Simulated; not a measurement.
# C3H6O2: a spread of methods and bases, part 2 of 2

Gaussian basis; the settings change from run to run.

**7. PBE0-DH/def2-TZVPD**

File in.yaml:

```yaml
crystal:
  periodic: [false, false, false]
  atoms:
    - {symbol: C, position_ang: [-0.978589, -0.519694, 1.040314]}
    - {symbol: C, position_ang: [0.330700, 0.079548, 0.650082]}
    - {symbol: C, position_ang: [0.699673, 0.368037, -0.595853]}
    - {symbol: O, position_ang: [1.878279, 0.943058, -0.891802]}
    - {symbol: O, position_ang: [-0.018946, 0.153908, -1.724754]}
    - {symbol: H, position_ang: [-0.880818, -1.558162, 1.375669]}
    - {symbol: H, position_ang: [-1.439410, 0.037644, 1.861059]}
    - {symbol: H, position_ang: [-1.713951, -0.515957, 0.227865]}
    - {symbol: H, position_ang: [1.052315, 0.304701, 1.424642]}
    - {symbol: H, position_ang: [1.963313, 0.964623, -1.850338]}
    - {symbol: H, position_ang: [-0.827266, -0.314607, -1.496286]}
basis:
  gaussian: {orbitals: def2-TZVPD}
hamiltonian: {xc: {name: PBE0-DH}}
output: {forces: true}
```

Started as:

```sh
$ dft run in.yaml --threads 4 --pin off --events-out ev --progress --plain --max-ram 10444MiB
```

The program printed, cut to the lines that bear on the results:

```text
Functional definition: PBE0-DH
  name "PBE0-DH"
  cite "Brémond & Adamo, J. Chem. Phys. 135, 024106 (2011) doi:10.1063/1.3604569"
  cite "Perdew, Burke & Ernzerhof, Phys. Rev. Lett. 77, 3865 (1996) doi:10.1103/PhysRevLett.77.3865"
[...]
1663 factors; integrals over basis functions are off by at most 1.2e-3 eV
[...]
mean field -7293.23428226 eV, -268.0214163414 hartree, gradient 3.7e-6 eV, S^2 0.000000; 0 other end points of the search recorded, 0 dependent functions left out
5 core orbitals not correlated: weight in the atoms' cores, before any rotation towards them, 1.000 or more for the frozen orbitals, at most 0.000 for the correlated occupied ones
reference -7293.23430980 eV, -268.0214173534 hartree; 15, 15 occupied and 225, 225 virtual orbitals, 1663 factors
second order -31.95066953 eV of doubles, -0.00000000 eV of singles
[...]
Atom 1 at     0.330700     0.079548     0.650082 Å, force     0.073066     0.040431    -0.110927 eV/Å
Atom 2 at     0.699673     0.368037    -0.595853 Å, force    -0.030057    -0.004098     0.011530 eV/Å
Atom 3 at     1.878279     0.943058    -0.891802 Å, force    -0.181749    -0.101610    -0.158601 eV/Å
Atom 4 at    -0.018946     0.153908    -1.724754 Å, force    -0.028958    -0.058568     0.244676 eV/Å
Atom 5 at    -0.880818    -1.558162     1.375669 Å, force     0.003880     0.120989    -0.041815 eV/Å
Atom 6 at    -1.439410     0.037644     1.861059 Å, force     0.062047    -0.052721    -0.093505 eV/Å
Atom 7 at    -1.713951    -0.515957     0.227865 Å, force     0.080339     0.001188     0.089103 eV/Å
Atom 8 at     1.052315     0.304701     1.424642 Å, force    -0.069133    -0.018585    -0.092072 eV/Å
Atom 9 at     1.963313     0.964623    -1.850338 Å, force    -0.013082     0.003127     0.196589 eV/Å
Atom 10 at    -0.827266    -0.314607    -1.496286 Å, force     0.172537     0.101062    -0.054262 eV/Å
Dipole moment:    -0.267125    -0.167317    -0.140671 e Å
```

Run time: 15 s. Hardware: 4 threads of Arm Neoverse V1, shared host; peak memory 0.89 GiB.

Largest force 0.262 eV/Å, dipole 1.66 D.

**8. revPBE0/def2-SVPD**

This run has charge +1, multiplicity 2, restricted open-shell orbitals, coordinates scaled by 1.05, density fitting with cc-pVTZ-jkfit, D4 dispersion.

File in.yaml:

```yaml
crystal:
  periodic: [false, false, false]
  atoms:
    - {symbol: C, position_ang: [-1.027519, -0.545679, 1.092330]}
    - {symbol: C, position_ang: [0.347235, 0.083525, 0.682587]}
    - {symbol: C, position_ang: [0.734657, 0.386439, -0.625646]}
    - {symbol: O, position_ang: [1.972193, 0.990211, -0.936392]}
    - {symbol: O, position_ang: [-0.019894, 0.161603, -1.810991]}
    - {symbol: H, position_ang: [-0.924859, -1.636070, 1.444453]}
    - {symbol: H, position_ang: [-1.511380, 0.039526, 1.954112]}
    - {symbol: H, position_ang: [-1.799648, -0.541755, 0.239258]}
    - {symbol: H, position_ang: [1.104930, 0.319936, 1.495874]}
    - {symbol: H, position_ang: [2.061478, 1.012854, -1.942855]}
    - {symbol: H, position_ang: [-0.868629, -0.330337, -1.571100]}
basis:
  gaussian: {orbitals: def2-SVPD, fitting: {mean_field: cc-pVTZ-jkfit}}
total_charge: 1
magnetization: {spin_polarized: false, initial_magnetization: 1}
hamiltonian: {xc: {name: revPBE0}, dispersion: d4}
```

Same command.

The program printed, cut to the lines that bear on the results:

```text
Functional definition: revPBE0
  name "revPBE0"
  cite "Zhang & Yang, Phys. Rev. Lett. 80, 890 (1998) doi:10.1103/PhysRevLett.80.890"
  cite "Adamo & Barone, J. Chem. Phys. 110, 6158 (1999) doi:10.1063/1.478522"
  cite "Perdew, Burke & Ernzerhof, Phys. Rev. Lett. 77, 3865 (1996) doi:10.1103/PhysRevLett.77.3865"
[...]
575 factors; integrals over basis functions are off by at most 1.8e-1 eV
[...]
mean field -7285.33151237 eV, -267.7309949044 hartree, gradient 5.7e-5 eV, S^2 0.750000; 0 other end points of the search recorded, 0 dependent functions left out
reference -7285.33155853 eV, -267.7309966009 hartree; 20, 19 occupied and 134, 135 virtual orbitals, 575 factors
Total energy: -7285.67967086 eV, -267.7437894931 hartree
```

It took 2.2 s on 4 threads of Arm Neoverse V1, shared host; peak memory 0.26 GiB.

**9. B97M-V/ANO-RCC-VTZP**

Options: charge +1, multiplicity 2.

File in.yaml:

```yaml
crystal:
  periodic: [false, false, false]
  atoms:
    - {symbol: C, position_ang: [-0.978589, -0.519694, 1.040314]}
    - {symbol: C, position_ang: [0.330700, 0.079548, 0.650082]}
    - {symbol: C, position_ang: [0.699673, 0.368037, -0.595853]}
    - {symbol: O, position_ang: [1.878279, 0.943058, -0.891802]}
    - {symbol: O, position_ang: [-0.018946, 0.153908, -1.724754]}
    - {symbol: H, position_ang: [-0.880818, -1.558162, 1.375669]}
    - {symbol: H, position_ang: [-1.439410, 0.037644, 1.861059]}
    - {symbol: H, position_ang: [-1.713951, -0.515957, 0.227865]}
    - {symbol: H, position_ang: [1.052315, 0.304701, 1.424642]}
    - {symbol: H, position_ang: [1.963313, 0.964623, -1.850338]}
    - {symbol: H, position_ang: [-0.827266, -0.314607, -1.496286]}
basis:
  gaussian: {orbitals: ANO-RCC-VTZP}
total_charge: 1
magnetization: {spin_polarized: true, initial_magnetization: 1}
hamiltonian: {xc: {name: B97M-V}}
output: {forces: true}
```

Launched as before.

The program printed, cut to the lines that bear on the results:

```text
Functional definition: B97M-V
  name "B97M-V"
  cite "Mardirossian & Head-Gordon, J. Chem. Phys. 142, 074111 (2015) doi:10.1063/1.4907719"
  cite "Becke, J. Chem. Phys. 107, 8554 (1997) doi:10.1063/1.475007"
  cite "Vydrov & Van Voorhis, J. Chem. Phys. 133, 244103 (2010) doi:10.1063/1.3521275"
  # Of w^i u^j: cxij and so on, Table III.
[...]
  gx(w, u) = cx00 + cx01*u + cx02*u^2 + (cx10 + cx11*u)*w
  gss(w, u) = css00 + css02*u^2 + css10*w + (css32*w^3 + css42*w^4)*u^2
  gos(w, u) = cos00 + cos01*u + cos03*u^3 + cos10*w + cos32*w^3*u^2
[...]
      + integral(e_c_pw_mod_opposite_spin*gos(b97_w_opposite, b97_u_opposite)) + vv10(b, c)
1411 factors; their error is unknown
[...]
mean field -7300.56996989 eV, -268.2909978892 hartree, gradient 8.6e-5 eV, S^2 0.753819; 0 other end points of the search recorded, 0 dependent functions left out
[...]
Atom 1 at     0.330700     0.079548     0.650082 Å, force    -1.450682    -1.039876     3.771686 eV/Å
Atom 2 at     0.699673     0.368037    -0.595853 Å, force     1.875985     1.564340    -6.318722 eV/Å
Atom 3 at     1.878279     0.943058    -0.891802 Å, force    -1.968219    -1.159275     1.413642 eV/Å
Atom 4 at    -0.018946     0.153908    -1.724754 Å, force     0.969030     0.107135     2.190301 eV/Å
Atom 5 at    -0.880818    -1.558162     1.375669 Å, force     0.212359     0.205221     0.068591 eV/Å
Atom 6 at    -1.439410     0.037644     1.861059 Å, force     0.319110    -0.117624    -0.005032 eV/Å
Atom 7 at    -1.713951    -0.515957     0.227865 Å, force     0.239581    -0.050155     0.173546 eV/Å
Atom 8 at     1.052315     0.304701     1.424642 Å, force    -0.062152    -0.033511    -0.096392 eV/Å
Atom 9 at     1.963313     0.964623    -1.850338 Å, force     0.131457     0.178165    -0.337480 eV/Å
Atom 10 at    -0.827266    -0.314607    -1.496286 Å, force    -0.308099    -0.088064    -0.203995 eV/Å
Dipole moment:    -0.262320    -0.201776     0.125756 e Å
```

It took 22 s on 4 threads of Arm Neoverse V1, shared host; peak memory 0.65 GiB.

Largest force 6.774 eV/Å, ⟨S²⟩ 0.754.

**10. HSE06/def2-SVPD**

Set apart from the defaults: unrestricted orbitals, finite nuclei.

in.yaml, as its differences from that of step 9:

```diff
@@ -15,6 +15,4 @@
 basis:
-  gaussian: {orbitals: ANO-RCC-VTZP}
-total_charge: 1
-magnetization: {spin_polarized: true, initial_magnetization: 1}
-hamiltonian: {xc: {name: B97M-V}}
-output: {forces: true}
+  gaussian: {orbitals: def2-SVPD, nuclear_model: gaussian}
+magnetization: {spin_polarized: true, initial_magnetization: 0}
+hamiltonian: {xc: {name: HSE06}}
```

Launched as before.

The program printed, cut to the lines that bear on the results:

```text
Functional definition: HSE06
  name "HSE06"
  cite "Heyd, Scuseria & Ernzerhof, J. Chem. Phys. 118, 8207 (2003) doi:10.1063/1.1564060"
  cite "Krukau, Vydrov, Izmaylov & Scuseria, J. Chem. Phys. 125, 224106 (2006) doi:10.1063/1.2404663"
  cite "Heyd & Scuseria, J. Chem. Phys. 120, 7274 (2004) doi:10.1063/1.1668634"
  cite "Ernzerhof & Perdew, J. Chem. Phys. 109, 3313 (1998) doi:10.1063/1.476928"
  cite "Perdew, Burke & Ernzerhof, Phys. Rev. Lett. 77, 3865 (1996) doi:10.1103/PhysRevLett.77.3865"
  parent pbe
[...]
  # The whole range is PBE's own exchange, as in plane waves. The composition of these papers is wPBEh.
[...]
1261 factors; their error is unknown
175 factors; integrals over basis functions are off by at most 3.4e-7 eV
[...]
mean field -7289.06980286 eV, -267.8683745463 hartree, gradient 1.1e-5 eV, S^2 0.000000; 0 other end points of the search recorded, 0 dependent functions left out
reference -7289.06985062 eV, -267.8683763011 hartree; 20, 20 occupied and 134, 134 virtual orbitals, 1261 factors
Total energy: -7289.06985062 eV, -267.8683763011 hartree
```

Run time: 3 s. Hardware: 4 threads of Arm Neoverse V1, shared host; peak memory 0.46 GiB.

⟨S²⟩ 0.000.

**11. All runs side by side**

```csv
level,charge,multiplicity,geometry,functions,energy (eV),time
wB97X/def2-mTZVPP,1,2,scaled,135,-7283.398,2.4 s
RPA/6-31++G**,0,3,relaxed,131,-7279.752,15 s
PBEsol/def2-mTZVP,0,1,relaxed,123,-7268.967,4.3 s
BHLYP/cc-pVTZ-DK,0,1,relaxed,234,-7305.122,3 s
wPBEh/aug-pcseg-2,1,2,shaken,368,-7288.693,11 s
PBE0-DH/def2-TZVPD,0,1,relaxed,245,-7297.228,15 s
revPBE0/def2-SVPD,1,2,scaled,154,-7285.680,2.2 s
B97M-V/ANO-RCC-VTZP,1,2,relaxed,234,-7300.570,22 s
HSE06/def2-SVPD,0,1,relaxed,154,-7289.070,3 s
```

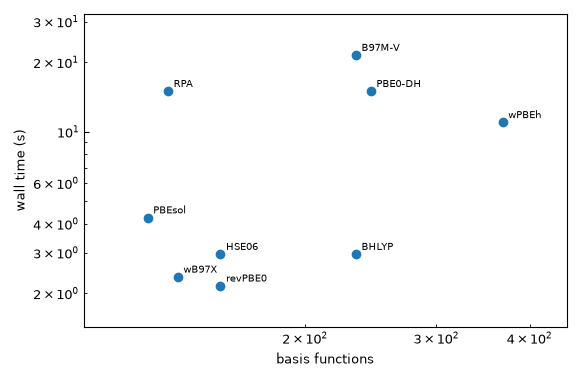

Wall time against the number of basis functions (shared host).

**12. What came out**

What follows sums up all 2 parts.

| quantity | value |
| --- | --- |
| runs | 9 |
| quickest | revPBE0/def2-SVPD, 2.2 s |
| slowest | B97M-V/ANO-RCC-VTZP, 22 s |
| spread of total energies, same state and geometry | 36.2 eV |
| dipole, same state and geometry | 1.66 to 1.70 D |

What this shows: Run time spans a factor of 10, from revPBE0/def2-SVPD to B97M-V/ANO-RCC-VTZP. The jobs differ in tasks and options as well as level. The totals spread over 36 eV; they can't be compared across methods or bases. At the PBE0-D4/def2-TZVP geometry and in the same state, runs without warnings or point charges leave forces up to 0.84 eV/Å (PBEsol/def2-mTZVP). At that geometry and state the dipole changes by 3 % between the lowest and highest value.
